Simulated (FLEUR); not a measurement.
## Ru: 5 runs along one coordinate

System: Ru (P6₃/mmc, 2 atoms in the cell).
Method: Kohn-Sham DFT of a periodic cell, PBE, all-electron, no spin polarisation (FLEUR MaX-R8.1 (later development tree)).

The 5 runs differ only in the geometry, by an even scaling of the cell at fixed fractional positions. The structure derives from an entry of the Crystallography Open Database.

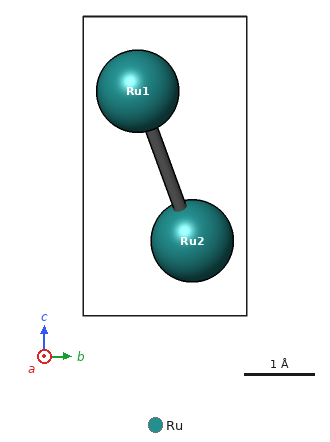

Figure 1. The structure of run 3 (ball-and-stick view of the cell of the calculation, along the a axis; atoms are numbered from 1 in the order of the input).

## Input of run 3
```
<?xml version="1.0" encoding="UTF-8" standalone="no"?>
<fleurInput fleurInputVersion="0.39">
   <comment>
      Ru                                                                                                  
   </comment>
   <calculationSetup>
      <cutoffs Kmax="3.5" Gmax="17.5" GmaxXC="17.5" numbands="0"/>
      <scfLoop itmax="60" minDistance="0.00001" maxIterBroyd="15" imix="Anderson" alpha="0.05" precondParam="0.0" spinf="2.0" sdNocoIR="T"/>
      <coreElectrons ctail="T" frcor="F" kcrel="0" coretail_lmax="0"/>
      <xcFunctional name="pbe" relativisticCorrections="F"/>
      <magnetism jspins="1"/>
      <soc l_soc="F" theta="0.0" phi="0.0" spav="F"/>
      <expertModes spex="0" secvar="F"/>
      <geometryOptimization l_f="F" forcealpha="1.0" forcemix="BFGS" epsdisp="0.00001" epsforce="0.00001"/>
      <ldaU l_linMix="F" mixParam="0.05" spinf="1.0"/>
   </calculationSetup>
   <cell>
      <bzIntegration valenceElectrons="32.0" mode="hist" fermiSmearingEnergy="0.00183747">
         <kPointListSelection listName="default-1"/>
         <!-- k-points included here -->
         <xi:include xmlns:xi="http://www.w3.org/2001/XInclude" href="kpts.xml"> </xi:include>
      </bzIntegration>
      <!-- symmetry operations included here -->
      <xi:include xmlns:xi="http://www.w3.org/2001/XInclude" href="sym.xml"> </xi:include>
      <bulkLattice scale="1.0000000000">
         <bravaisMatrix>
            <row-1>    5.1132209479426800     0.0000000000000000     0.0000000000000000</row-1>
            <row-2>   -2.5566104739713400     4.4281792361568231     0.0000000000000000</row-2>
            <row-3>    0.0000000000000000     0.0000000000000000     8.0916182929247409</row-3>
         </bravaisMatrix>
      </bulkLattice>
   </cell>
   <atomSpecies>
      <species name="Ruthenium (Ru)" element="Ru" atomicNumber="44">
         <mtSphere radius="2.25" gridPoints="767" logIncrement="0.017"/>
         <atomicCutoffs lmax="8" lnonsphr="6"/>
         <electronConfig flipSpins="F">
            <coreConfig>(1s1/2) (2s1/2) (2p1/2) (2p3/2) (3s1/2) (3p1/2) (3p3/2) (3d3/2) (3d5/2)</coreConfig>
            <valenceConfig>(4s1/2) (4p1/2) (4p3/2) (5s1/2) (4d3/2) (4d5/2)</valenceConfig>
            <stateOccupation state="(5s1/2)" spinUp="0.500000" spinDown="0.500000"/>
            <stateOccupation state="(4d3/2)" spinUp="1.400000" spinDown="1.400000"/>
            <stateOccupation state="(4d5/2)" spinUp="2.100000" spinDown="2.100000"/>
         </electronConfig>
         <energyParameters s="5" p="5" d="4" f="4"/>
         <lo type="SCLO" l="0" n="4" eDeriv="0"/>
         <lo type="SCLO" l="1" n="4" eDeriv="0"/>
         <lo type="SCLO" l="1" n="4" eDeriv="1"/>
         <lo type="SCLO" l="2" n="4" eDeriv="2"/>
         <lo type="SCLO" l="3" n="4" eDeriv="2"/>
      </species>
   </atomSpecies>
   <atomGroups>
      <atomGroup species="Ruthenium (Ru)">
         <relPos label="                   1">-1.000/3.000 1.000/3.000 -1.000/4.000</relPos>
         <relPos label="                   2">1.000/3.000 -1.000/3.000 1.000/4.000</relPos>
         <force calculate="T" relaxXYZ="TTT"/>
      </atomGroup>
   </atomGroups>
   <output dos="F" band="F" slice="F">
      <checks vchk="F" cdinf="F"/>
      <bandDOS minEnergy="-.5*Htr" maxEnergy="0.5*Htr" sigma="0.015" storeEVData="T"/>
      <vacuumDOS vacdos="F" integ="F" star="F" nstars="0" locx1="0.0" locy1="0.0" locx2="0.0" locy2="0.0" nstm="0" tworkf="0.0"/>
      <unfoldingBand unfoldBand="F" supercellX="1" supercellY="1" supercellZ="1"/>
      <plotting iplot="0" polar="F">
         <plot TwoD="T" vec1="  1.0  0.0  0.0" vec2="  0.0  1.0  0.0" vec3="  0.0  0.0  1.0" zero="  0.0  0.0  0.0" file="plot"/>
      </plotting>
      <chargeDensitySlicing numkpt="0" minEigenval="0.0" maxEigenval="0.0" nnne="0" pallst="F"/>
      <specialOutput eonly="F"/>
      <moessbauerParams electricFieldGradient="T" isomerShift="T" coreHyperfine="T" valenceHyperfine="T"/>
      <magneticCircularDichroism mcd="F" energyLo="-10.0" energyUp="0.0"/>
   </output>
  <!-- We include the file relax.xml here to enable relaxations (see documentation) -->
  <xi:include xmlns:xi="http://www.w3.org/2001/XInclude" href="relax.xml"> <xi:fallback/> </xi:include>
</fleurInput>
```

Command:
```bash
inpgen -f crystal.txt -profile veryFastHighL; fleur_MPI
```

Lattice vectors (Å) and fractional positions of run 3:
```
   2.705800    0.000000    0.000000
  -1.352900    2.343292    0.000000
   0.000000    0.000000    4.281900
Ru  0.666667  0.333333  0.750000
Ru  0.333333  0.666667  0.250000
```

Run 2 has the same physical settings and fractional positions; its lattice vectors (Å) are:
```
   2.669231    0.000000    0.000000
  -1.334615    2.311622    0.000000
   0.000000    0.000000    4.224029
```

## Results, with one run withheld

```csv
run,volume per atom (Å³),"free energy per atom, from the lowest run given (meV)"
1,12.760,72.95
2,13.032,?
3,13.575,0.00
4,14.118,11.04
5,14.389,30.59
```

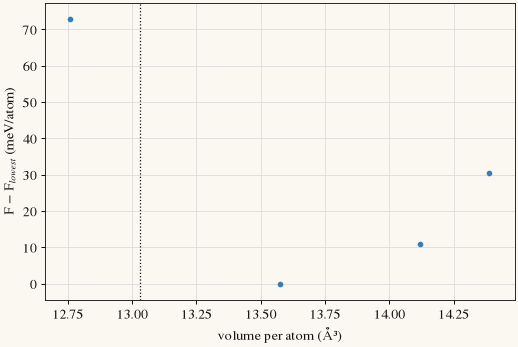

Figure 2. Free energy per atom of the runs given; the dotted line marks run 2.

What should run 2 give?

A quadratic polynomial in V^(−2/3) (the Birch–Murnaghan form), fitted to the 4 runs given, misses them by at most 0.19 meV per atom. With x = V^(−2/3) − 0.17477 Å⁻², it reads F = −1.1319 + 308.68 x + 1.0221e+06 x² (meV per atom). At run 2 it gives 35.11 meV per atom, and the run itself gives 35.01. The fit has its minimum at 13.704 Å³ per atom, where V d²F/dV² gives 324 GPa. Cell shape and fractional positions are held, so this is the stiffness under even scaling; the relaxed bulk modulus wasn't computed.

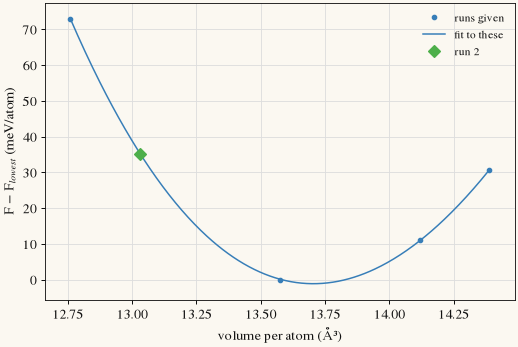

Figure 3. The fit and the withheld run.

## Output (run 2)
```
Welcome to FLEUR        (www.flapw.de)
      MaX-Release 8.1          (www.max-centre.eu)

 ========== k-point set info ==========
 Selected k-point list: default-1
 k-point list type: mesh
 11 x 11 x 6
 Number of k points: 64

 ------------Calculation Setup---------------------------
 Number of MPI-tasks      :            1
 Number of PE/node        :            1
 Number of OMP-threads    :            1
 Most efficient MPI parallelization for:
           1           2           4           8          16          32          64
 Additional eigenvalue parallelization possible
 Number of basis functions:          205
 Approximate size of matrices (H+S) per k-point:         0.001 GB
 --------------------------------------------------------

 Iteration:     1   Distance:      19.41494847 me/bohr^3

 Iteration:     2   Distance:      17.34001901 me/bohr^3

 Iteration:     3   Distance:       5.98108078 me/bohr^3

 Iteration:     4   Distance:       3.14167574 me/bohr^3

 Iteration:     5   Distance:       1.23288289 me/bohr^3

 Iteration:     6   Distance:       1.28424987 me/bohr^3

 Iteration:     7   Distance:       0.11752662 me/bohr^3

 Iteration:     8   Distance:       0.01829028 me/bohr^3

 Iteration:     9   Distance:       0.01281073 me/bohr^3

 Iteration:    10   Distance:       0.00130890 me/bohr^3

 Iteration:    11   Distance:       0.00251781 me/bohr^3

 Iteration:    12   Distance:       0.00044193 me/bohr^3

 Iteration:    13   Distance:       0.00003541 me/bohr^3

 Iteration:    14   Distance:       0.00002125 me/bohr^3

 Iteration:    15   Distance:       0.00000179 me/bohr^3

 ********************************************************************
 Run finished successfully
 Stop message:
   all done
 ********************************************************************
```

Time and hardware: 5 timed runs behind this (PBE equation of state; inputs of 2 atoms) needed 17 to 18 s of wall time each (median 18 s), on one thread of Arm Neoverse V1. The hosts were shared, so the times are rough.
